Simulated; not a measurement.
## Field-gradient calculation of Si3N4

The run: field-gradient calculation of Si3N4 (P6₃/m, 14 atoms in the cell). Method and program: DFT, PBE, plane waves, PAW, no spin polarisation.

The structure derives from an entry of the Crystallography Open Database. Figures and captions count atoms from 1; the log counts them from 0 in places.

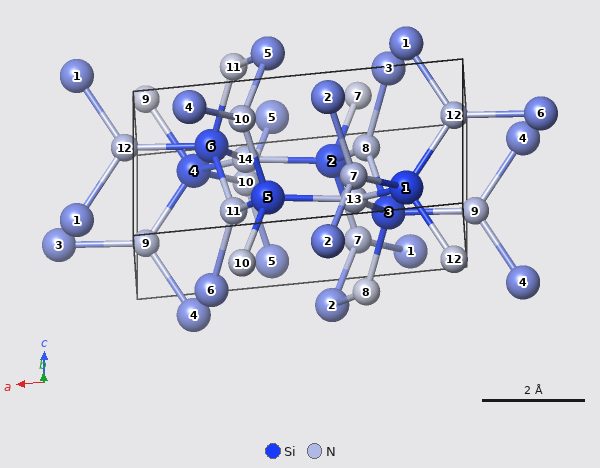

**Figure 1.** The input geometry (ball-and-stick view of the cell of the calculation, seen at an oblique angle; neighbours outside the cell are drawn fainter; atoms are numbered from 1 in the order of the input).

The input
```yaml
crystal:
  lattice:
    - [7.5585, 0.0, 0.0]
    - [-3.77925, 6.5458530145, 0.0]
    - [0.0, 0.0, 2.8855]
  atoms:
    - { symbol: Si, position: [0.1739, 0.7675, 0.25] }
    - { symbol: Si, position: [0.4064, 0.1739, 0.75] }
    - { symbol: Si, position: [0.2325, 0.4064, 0.25] }
    - { symbol: Si, position: [0.8261, 0.2325, 0.75] }
    - { symbol: Si, position: [0.5936, 0.8261, 0.25] }
    - { symbol: Si, position: [0.7675, 0.5936, 0.75] }
    - { symbol: "N", position: [0.3302, 0.0296, 0.25] }
    - { symbol: "N", position: [0.3006, 0.3302, 0.75] }
    - { symbol: "N", position: [0.9704, 0.3006, 0.25] }
    - { symbol: "N", position: [0.6698, 0.9704, 0.75] }
    - { symbol: "N", position: [0.6994, 0.6698, 0.25] }
    - { symbol: "N", position: [0.0296, 0.6994, 0.75] }
    - { symbol: "N", position: [0.3333333333, 0.6666666667, 0.25] }
    - { symbol: "N", position: [0.6666666667, 0.3333333333, 0.75] }
kpoints:
  mp_grid: { grid: [4, 4, 10], shift: [0.5, 0.5, 0.5] }
scf:
  occupations: { method: fermi_dirac, width: 0.02 }
  algorithm: direct_min
hamiltonian:
  xc: pbe
  pseudopotentials: { kind: paw, frozen_core: stored }
output:
  forces: true
  stress: true
  populations: true
  efg: { quadrupole_moments_barn: { "N": 0.02044 } }
  write_density: true
  write_potential: true
  elf: true
  volumetric_format: npy
```

Hardware: 1 thread of Intel Xeon (Sapphire Rapids), 64 GiB of memory available, shared host.

Launch command:
```bash
dft run input.yaml --threads 1 --pin off --max-ram 3072MiB --backend cpu --events-out ev --progress --plain --runs-dir out
```

Output
```
Warning: crystal.symmetry: narrowed to the stabiliser of the k-point mesh — unitary ops 12 → 4; excluded 8 operations that carry a point of the 4×4×10 mesh (shift [0.5, 0.5, 0.5]) off the mesh (the run samples exactly the mesh kpoints.mp_grid names, as under crystal.symmetry.detect: false, and its converged state has the mesh's symmetry, not the crystal's; ε∞, the Born charges and the force constants of a linear response (`dielectric:` by the response, `phonons.method: dfpt`) are averaged over those of the crystal's operations that the state keeps within a tolerance, where `mesh_tensors`, `unaveraged_element` or `gamma_mean_max_change_ev_ang2` stands beside them; a row that `dielectric.field_direction` solves alone is averaged likewise, with nothing beside; a Γ-centred mesh of equal divisions is mapped onto itself by every operation and keeps the whole group, as does a half-shifted one under kpoints.further_shifts: images)
Engine: dft, x86_64-unknown-linux-gnu
Pseudopotentials: kind: paw
Pseudopotential: Si, paw, valence charge 4, recommended cutoff 420 eV (normal), Si.paw
Pseudopotential: N, paw, valence charge 5, recommended cutoff 420 eV (normal), N.paw
Functional definition: PBE
  parameter kappa = 0.804
  parameter beta = 0.06672455060314922
  exchange = pbe_x(kappa = kappa, mu = beta*pi^2/3)
  correlation = pbe_c(beta = beta)
Crystal: 14 atoms, lattice volume = 142.765 Å³
Basis set: ecut = 420 eV, 2805 PW (Γ), exchange–correlation on 108×108×40 points (8 copies of the dense FFT grid, shifted against one another)
Bands: 46, of which v1, the nominal top of the filled ones, is band 32 counted from 1 (31 counted from 0)
Symmetry: 4 space group operations
k-points: 40 of 160
Non-local potential: Si, projectors of the file, l = 0: 2, l = 1: 2, l = 2: 2
Non-local potential: N, projectors of the file, l = 0: 2, l = 1: 2, l = 2: 1
PAW form: soft (Blöchl's): semilocal exchange-correlation on the pseudo side does not see the compensation charge
PAW one-centre angular grid: Si, 110 points (default); XC on 64 Gauss nodes
PAW one-centre angular grid: N, 110 points (default); XC on 64 Gauss nodes
Initial density: superposition of atomic densities (neutral atoms: chi_scale 0, normalization atom), corrected by the library's trained network
Initial wavefunctions: pseudopotential atomic-orbital guess
Functional: x = pbe(κ = 0.804, μ = 0.2195149727645171), c = pbe(β = 0.06672455060314922)
SCF iter   1: F=—  HF=-6901.609218 eV  |F-HF|=—  |Δ(HF+E_count)|=         —  Δρ=1.59e-3  dr2=1.35e-3  ethr=1.77e-3  ⟨swp⟩=12.5  Hψ=10299  notcnv=0
preconditioner: auto → Resta (q_TF=auto, 2.387 Å⁻¹)  ε∞=3.9  [insulator: Δε(μ)=4.733 eV  Ē_g=14.529 eV  σ=0.020 eV  W_gap=1.00  n_scr=32 (ndim 8)  ℏωp=24.9 eV  f_vac=0.033  D(μ)=0.00/eV (n_scr^D=0)  ε∞_Penn≈3.9]
SCF iter   2: F=—  HF=-6901.613778 eV  |F-HF|=—  |Δ(HF+E_count)|=   4.56e-3  Δρ=5.48e-4  dr2=2.64e-4  ethr=2.10e-6  ⟨swp⟩=5.8  Hψ=6517  notcnv=0  defer=22
SCF iter   3: F=—  HF=-6901.613728 eV  |F-HF|=—  |Δ(HF+E_count)|=   4.95e-5  Δρ=2.05e-4  dr2=4.82e-5  ethr=4.13e-7  ⟨swp⟩=3.2  Hψ=4342  notcnv=0  defer=6
iter 4 solved again at ethr=6.74e-11 eV; its pass at ethr=7.54e-8 eV (dr2=4.32e-8 eV) is discarded
SCF iter   4: F=—  HF=-6901.613712 eV  |F-HF|=—  |Δ(HF+E_count)|=   1.63e-5  Δρ=6.74e-6  dr2=6.05e-8  ethr=6.74e-11  ⟨swp⟩=4.0  Hψ=8561  notcnv=0
SCF iter   5: F=-6901.613712 eV  HF=-6901.613712 eV  |F-HF|=1.09e-9  |Δ(HF+E_count)|=   1.63e-8  Δρ=9.91e-7  dr2=1.37e-9  ethr=6.74e-11  ⟨swp⟩=3.0  Hψ=3462  notcnv=0
SCF 1 converged in 5 iterations: F = -6901.613712 eV  dr2 = 1.37e-9
  Residual-converged pass: ⟨swp⟩=6.0  Hψ=7872  notcnv=0  max |occ|·‖R‖ = 8.4e-9 eV (tolerance 1.0e-8 eV)  dr2=1.98e-9  dr2_onsite=7.18e-11  max |Δocc| = 0.0e0
  greatest PAW one-centre occupation: 0.794 electrons in one spin orbital (limit 2), on the N atom at site 13 (counted from 0), in its partial waves of l = 0
SCF converged after 5 iterations
Stability not checked: this state was not tested for a lower state beside it, because a direct minimisation reached the state, and no test of it is asked (direct_minimisation; see scf.lower_state_search)
Free energy (F): -6901.613712 eV
Harris-Foulkes:  -6901.613712 eV  (|F-HF|=1.09e-9)
Internal energy: -6901.613712 eV  (E = F + TS)
E sigma→0 (E₀):  -6901.613712 eV
Fermi energy:    10.831594 eV
--- Per-component energies (eV) ---
  E_band       = 75.453390
  E_kinetic    = 1362.314589
  E_local      = -2142.388492  (includes V_loc(G=0)·N_el)
  E_nonlocal   = 512.435039
  E_hartree    = 717.375378
  E_xc         = -830.137380
  E_vxc        = -916.172812  (∫ρ·V_xc dr)
  E_paw        = -4101.795997  (= ΣΔE_a)
  E_vpaw       = -175.485831  (= ΣTr[D̂ρ^β])
  E_aug_tail   = 0.000828  (compensation charges beyond the density's cutoff)
  E_ewald      = -2419.417677
  E_smearing   = -0.000000  (= −TS)
  E_closure    = -0.000000  (closes the sum)
  Σ components = -6901.613712   (vs F -6901.613712, Δ=0.00e0)
--- Forces (eV/Å), atoms counted from 1 ---
  atom   1  Si    -0.04319962    -0.00029338     0.00000000
  atom   2  Si    -0.02144804    -0.03757333     0.00000000
  atom   3  Si     0.02179946    -0.03729349     0.00000000
  atom   4  Si     0.04319962     0.00029338     0.00000000
  atom   5  Si     0.02144804     0.03757333     0.00000000
  atom   6  Si    -0.02179946     0.03729349     0.00000000
  atom   7  N     -0.02752996    -0.04498121     0.00000000
  atom   8  N      0.02521545    -0.04634040     0.00000000
  atom   9  N      0.05276450    -0.00133155     0.00000000
  atom  10  N      0.02752996     0.04498121     0.00000000
  atom  11  N     -0.02521545     0.04634040     0.00000000
  atom  12  N     -0.05276450     0.00133155     0.00000000
  atom  13  N     -0.00001621    -0.00001411     0.00000000
  atom  14  N      0.00001621     0.00001411     0.00000000
  max |Σ_I F_I| component: 2.08e-17 eV/Å
--- Stress (GPa, compression-positive) ---
       10.475409       0.000201       0.000000
        0.000202      10.475685       0.000000
        0.000000       0.000000      11.233259
  P = ⅓ Tr σ = 10.7281 GPa (107.281 kbar)
--- PAW observables at the nuclei: V_zz in 10²¹ V/m², potentials from the cell's mean, atoms counted from 1 ---
  atom   1  Si V_zz =    +0.932526   η = 0.2734   by run symmetry: allowed
            electrostatic potential = -1360.324112 V   contact ρ = none
  atom   2  Si V_zz =    +0.932495   η = 0.2734   by run symmetry: allowed
            electrostatic potential = -1360.324100 V   contact ρ = none
  atom   3  Si V_zz =    +0.932522   η = 0.2733   by run symmetry: allowed
            electrostatic potential = -1360.324112 V   contact ρ = none
  atom   4  Si V_zz =    +0.932526   η = 0.2734   by run symmetry: allowed
            electrostatic potential = -1360.324112 V   contact ρ = none
  atom   5  Si V_zz =    +0.932495   η = 0.2734   by run symmetry: allowed
            electrostatic potential = -1360.324100 V   contact ρ = none
  atom   6  Si V_zz =    +0.932522   η = 0.2733   by run symmetry: allowed
            electrostatic potential = -1360.324112 V   contact ρ = none
  atom   7  N  V_zz =    -4.952887   η = 0.0617   by run symmetry: allowed   C_q = -2.4479 MHz
            electrostatic potential = -516.395800 V   contact ρ = none
  atom   8  N  V_zz =    -4.953333   η = 0.0616   by run symmetry: allowed   C_q = -2.4481 MHz
            electrostatic potential = -516.395791 V   contact ρ = none
  atom   9  N  V_zz =    -4.952960   η = 0.0616   by run symmetry: allowed   C_q = -2.4479 MHz
            electrostatic potential = -516.395775 V   contact ρ = none
  atom  10  N  V_zz =    -4.952887   η = 0.0617   by run symmetry: allowed   C_q = -2.4479 MHz
            electrostatic potential = -516.395800 V   contact ρ = none
  atom  11  N  V_zz =    -4.953333   η = 0.0616   by run symmetry: allowed   C_q = -2.4481 MHz
            electrostatic potential = -516.395791 V   contact ρ = none
  atom  12  N  V_zz =    -4.952960   η = 0.0616   by run symmetry: allowed   C_q = -2.4479 MHz
            electrostatic potential = -516.395775 V   contact ρ = none
  atom  13  N  V_zz =    -4.895111   η = 0.0001   by run symmetry: allowed   C_q = -2.4193 MHz
            electrostatic potential = -516.812928 V   contact ρ = none
  atom  14  N  V_zz =    -4.895111   η = 0.0001   by run symmetry: allowed   C_q = -2.4193 MHz
            electrostatic potential = -516.812928 V   contact ρ = none
--- Band table (eV; the first three rows and the last of 40) ---
  k-point 0: bands = ["-9.7114", "-8.5139", "-8.4981", "-7.9459", "-7.3999", "-6.9816", "-6.2518", "-6.0485", "-0.5168", "0.0729", "0.6537", "1.4791", "1.8157", "2.6731", "2.7773", "3.6576", "3.8568", "4.3179", "4.3560", "4.4758", "4.5380", "5.1479", "5.1731", "5.2267", "5.6197", "6.6380", "6.8063", "7.0347", "7.1568", "7.9092", "8.0181", "8.3217", "13.2670", "13.6452", "13.6705", "13.7914", "14.1053", "14.2366", "14.8479", "16.2966", "16.4014", "16.5851", "17.2799", "17.6467", "18.1023", "18.2342"]
  k-point 1: bands = ["-9.4692", "-8.2893", "-8.2790", "-7.7554", "-7.2193", "-6.8244", "-6.1599", "-6.0072", "-0.3656", "0.1324", "0.7541", "1.4741", "1.7413", "2.5542", "2.7449", "3.1333", "3.4160", "3.5251", "3.7717", "3.9103", "4.0699", "4.7946", "5.0037", "5.0942", "5.1727", "6.6205", "6.7280", "6.9906", "7.1996", "7.3832", "7.5574", "8.3528", "14.2292", "14.5359", "14.5478", "14.5925", "14.7764", "14.8310", "15.2396", "16.2213", "16.3404", "16.4926", "17.0144", "17.3213", "17.5044", "17.8108"]
  k-point 2: bands = ["-9.0042", "-7.8709", "-7.8667", "-7.4118", "-6.9059", "-6.5618", "-6.0221", "-5.9912", "-0.2103", "0.0239", "0.7772", "1.1679", "1.3033", "1.6707", "2.3973", "2.5128", "3.0356", "3.1102", "3.2790", "3.4453", "3.6170", "3.9758", "4.8968", "5.0346", "5.1890", "6.2049", "6.5245", "6.7769", "7.0140", "7.1725", "7.2468", "8.2948", "14.2126", "14.2600", "15.0779", "15.1656", "15.4028", "15.5140", "15.9512", "16.2082", "16.4677", "16.6835", "16.7639", "16.8966", "17.4693", "17.5817"]
  k-point 39: bands = ["-7.5709", "-7.1921", "-6.8387", "-6.7037", "-6.5072", "-6.4309", "-5.9925", "-5.9334", "-0.7843", "-0.6282", "-0.4023", "-0.1931", "0.4814", "0.8731", "1.5281", "2.0458", "2.5740", "2.8667", "3.2412", "3.4718", "3.8005", "3.9886", "4.1129", "4.4249", "5.5256", "5.6523", "6.5755", "6.6724", "6.8999", "7.0424", "7.2416", "7.5754", "13.3530", "13.5815", "13.8940", "14.1744", "15.0517", "15.2957", "15.3042", "15.5287", "15.5849", "16.1129", "16.3035", "16.4637", "17.6861", "17.7976"]
--- Löwdin populations: 14 sites ---
  site symbol       q [e]
     0     Si      2.5427
     1     Si      2.5427
     2     Si      2.5427
     3     Si      2.5427
     4     Si      2.5427
     5     Si      2.5427
     6      N      5.9765
     7      N      5.9765
     8      N      5.9765
     9      N      5.9765
    10      N      5.9765
    11      N      5.9765
    12      N      5.9869
    13      N      5.9869
  spilling = 0.014237 (of n_electrons = 64.000000)
```

File populations.tsv
```
# site	symbol	l	j	q
# orbitals = lowdin
# n_electrons = 64.000000
# spilling = 0.014237
0	Si	0_3S	-	0.789247
0	Si	1_3P	-	1.753409
1	Si	0_3S	-	0.789247
1	Si	1_3P	-	1.753409
2	Si	0_3S	-	0.789248
2	Si	1_3P	-	1.753410
3	Si	0_3S	-	0.789247
3	Si	1_3P	-	1.753409
4	Si	0_3S	-	0.789247
4	Si	1_3P	-	1.753409
5	Si	0_3S	-	0.789248
5	Si	1_3P	-	1.753410
6	N	0_2S	-	1.361930
6	N	1_2P	-	4.614579
7	N	0_2S	-	1.361931
7	N	1_2P	-	4.614577
8	N	0_2S	-	1.361930
8	N	1_2P	-	4.614579
9	N	0_2S	-	1.361930
9	N	1_2P	-	4.614579
10	N	0_2S	-	1.361931
10	N	1_2P	-	4.614577
11	N	0_2S	-	1.361930
11	N	1_2P	-	4.614579
12	N	0_2S	-	1.371518
12	N	1_2P	-	4.615415
13	N	0_2S	-	1.371518
13	N	1_2P	-	4.615415
```

File rho_z.tsv
```
# z_ang	rho[e/angstrom^3]
# format = dft-planar-average/11
# lattice	7.558500000	0.000000000	0.000000000
# lattice	-3.779250000	6.545853015	0.000000000
# lattice	0.000000000	0.000000000	2.885500000
# sites	14
# site	14	-1.586151225	5.023942189	0.721375000
# site	14	2.414562825	1.138323839	2.164125000
# site	14	0.221464050	2.660234665	0.721375000
# site	14	5.365401225	1.521910826	2.164125000
# site	14	1.364687175	5.407529175	0.721375000
# site	14	3.557785950	3.885618349	2.164125000
# site	7	2.383950900	0.193757249	0.721375000
# site	7	1.024176750	2.161440665	2.164125000
# site	7	6.198725850	1.967683416	0.721375000
# site	7	1.395299100	6.352095765	2.164125000
# site	7	2.755073250	4.384412349	0.721375000
# site	7	-2.419475850	4.578169598	2.164125000
# site	7	-0.000000000	4.363902010	0.721375000
# site	7	3.779250000	2.181951005	2.164125000
0.000000	3.577557e-1
0.144275	3.741725e-1
0.288550	4.203158e-1
0.432825	4.783514e-1
0.577100	5.215261e-1
0.721375	5.363918e-1
0.865650	5.215261e-1
1.009925	4.783514e-1
1.154200	4.203158e-1
1.298475	3.741725e-1
1.442750	3.577557e-1
1.587025	3.741725e-1
1.731300	4.203158e-1
1.875575	4.783514e-1
2.019850	5.215261e-1
2.164125	5.363918e-1
2.308400	5.215261e-1
2.452675	4.783514e-1
2.596950	4.203158e-1
2.741225	3.741725e-1
```

File v_z.tsv
```
# z_ang	v_es[eV]	v_tot[eV]
# format = dft-planar-average/11
# xc	pbe
# density_cutoff_ev	1680
# datasets	Si=:simpson_from_first_knot:soft	N=:simpson_from_first_knot:soft
# lattice	7.558500000	0.000000000	0.000000000
# lattice	-3.779250000	6.545853015	0.000000000
# lattice	0.000000000	0.000000000	2.885500000
# sites	14
# site	14	-1.586151225	5.023942189	0.721375000
# site	14	2.414562825	1.138323839	2.164125000
# site	14	0.221464050	2.660234665	0.721375000
# site	14	5.365401225	1.521910826	2.164125000
# site	14	1.364687175	5.407529175	0.721375000
# site	14	3.557785950	3.885618349	2.164125000
# site	7	2.383950900	0.193757249	0.721375000
# site	7	1.024176750	2.161440665	2.164125000
# site	7	6.198725850	1.967683416	0.721375000
# site	7	1.395299100	6.352095765	2.164125000
# site	7	2.755073250	4.384412349	0.721375000
# site	7	-2.419475850	4.578169598	2.164125000
# site	7	-0.000000000	4.363902010	0.721375000
# site	7	3.779250000	2.181951005	2.164125000
0.000000	6.036231e0	-4.465677e0
0.144275	5.100803e0	-5.465331e0
0.288550	3.010705e0	-7.763591e0
0.432825	7.543938e-1	-1.019686e1
0.577100	-9.507200e-1	-1.203180e1
0.721375	-1.572963e0	-1.275083e1
0.865650	-9.507200e-1	-1.203180e1
1.009925	7.543938e-1	-1.019686e1
1.154200	3.010705e0	-7.763591e0
1.298475	5.100803e0	-5.465331e0
1.442750	6.036231e0	-4.465677e0
1.587025	5.100803e0	-5.465331e0
1.731300	3.010705e0	-7.763591e0
1.875575	7.543938e-1	-1.019686e1
2.019850	-9.507200e-1	-1.203180e1
2.164125	-1.572963e0	-1.275083e1
2.308400	-9.507200e-1	-1.203180e1
2.452675	7.543938e-1	-1.019686e1
2.596950	3.010705e0	-7.763591e0
2.741225	5.100803e0	-5.465331e0
```

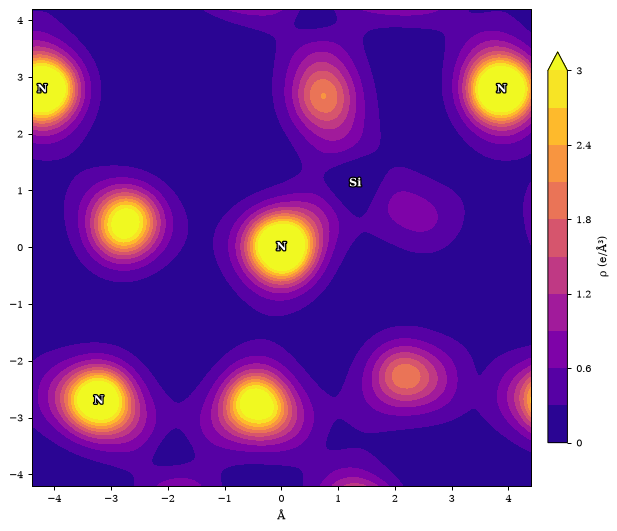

**Figure 2.** Valence charge density (pseudo) on the (111) plane of the conventional cell. The section cuts through Si and N sites. Si–N (1.73 Å): the density is about 1.1 e/Å³ at the midpoint. Away from the nuclei the density in this plane falls to 0.007 e/Å³ at its lowest. The fields are those of the smooth PAW valence density.

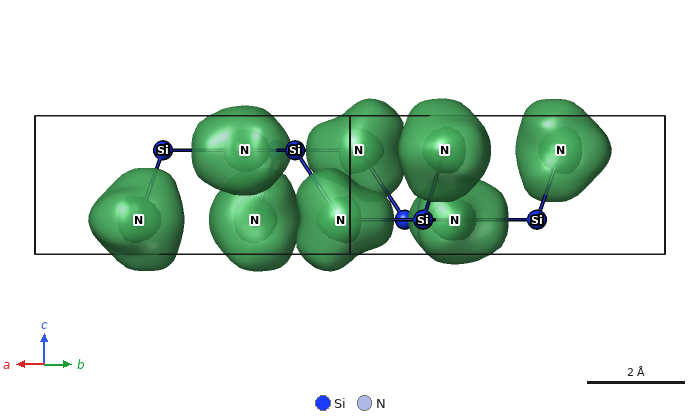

**Figure 3.** Isosurface of the electron localisation function at 0.7 (green), seen along [110]. Core shells and regions of very low density are left out. Sticks mark near contacts. The outline is the cell set on symmetry axes. Profiles from the grid: Si–N (1.72 Å): the ELF peaks at about 0.90 between the atoms (a shared but strongly polarised pair).

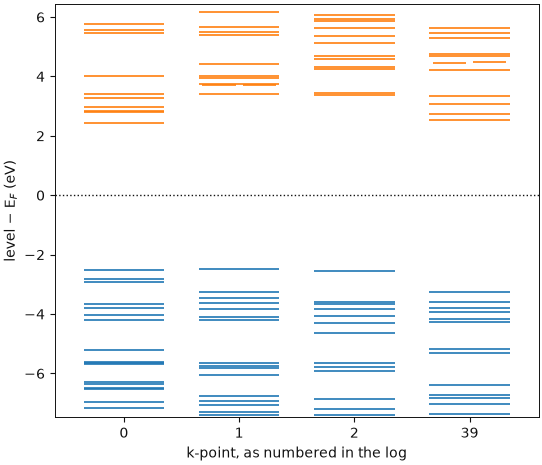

**Figure 4.** Kohn–Sham levels near the Fermi level (dotted) at the few k-points that the log prints; levels within 0.02 eV of each other stand side by side. Among these points the highest filled and lowest empty levels are 4.91 eV apart; the gap on the full mesh, 4.73 eV, has an edge at a point that isn't printed.

Summary

- outcome: converged
- space group (tolerance 0.01 Å): P6₃/m (176)
- electrons treated: 64
- free energy: −6901.6137 eV
- Fermi energy: 10.832 eV
- gap on the k-point mesh: 4.73 eV
- pressure: 10.73 GPa
- field gradient V_zz (10²¹ V/m²): Si 0.93, Si 0.93, Si 0.93, Si 0.93, Si 0.93, Si 0.93, N −4.95, N −4.95 (the first 8 of 14 sites)
- largest force (length of the vector), held atoms and coordinates included: 0.053 eV/Å
- wall time: 45 s
- peak memory: 0.81 GiB

Remarks

Settings chosen away from the usual ones: scf.algorithm = "direct_min", kpoints.mp_grid.shift = [0.5, 0.5, 0.5]. Warnings of the run: the k-point mesh lowers the symmetry that the run can use. The cell is under a pressure of 10.7 GPa at this level, so it is not at its equilibrium volume.
